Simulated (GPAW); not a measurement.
# Bands of LiBr along high-symmetry lines

LiBr in the cubic space group Fm3̄m, with a = 5.501 Å. These bands were calculated in GPAW with the PBE functional (a plane-wave cutoff of 600 eV). Dots are the computed points. Zero is the top of the valence band.

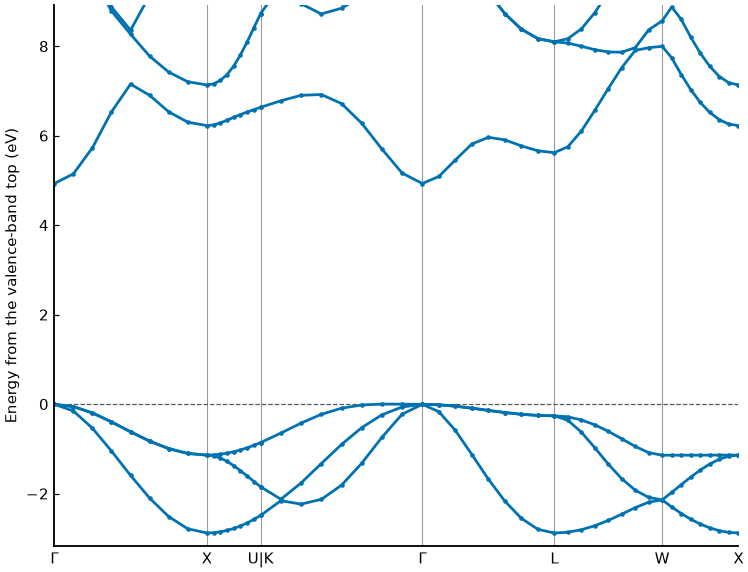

## Exercises

1. Where on the path is the highest filled state?
2. Where does the lowest empty state lie?
3. Is the gap on this path direct, and how large is it?

## Answers

1. Between Γ and K (about 25 % of the way from Γ).
2. At Γ.
3. It is indirect, but only by 6 meV: 4.93 eV.

PBE as a rule gives too small a gap, so the measured one is probably larger. The run leaves out spin–orbit coupling, which splits some of these bands by up to a few tenths of an eV.

Measured cost of this study's runs, whether or not they are used above (GPAW, PBE, LiBr, 2 atoms, cutoff 600 eV), all on 4 MPI ranks of Arm Neoverse V1, shared host:

| run | k-mesh | wall time |
| --- | --- | --- |
| SCF | 8×8×8 | 5.5 s |
| bands | – | 6.2 s |

Each time is that of one step. Some steps read the files of earlier runs, which need not all be listed here.
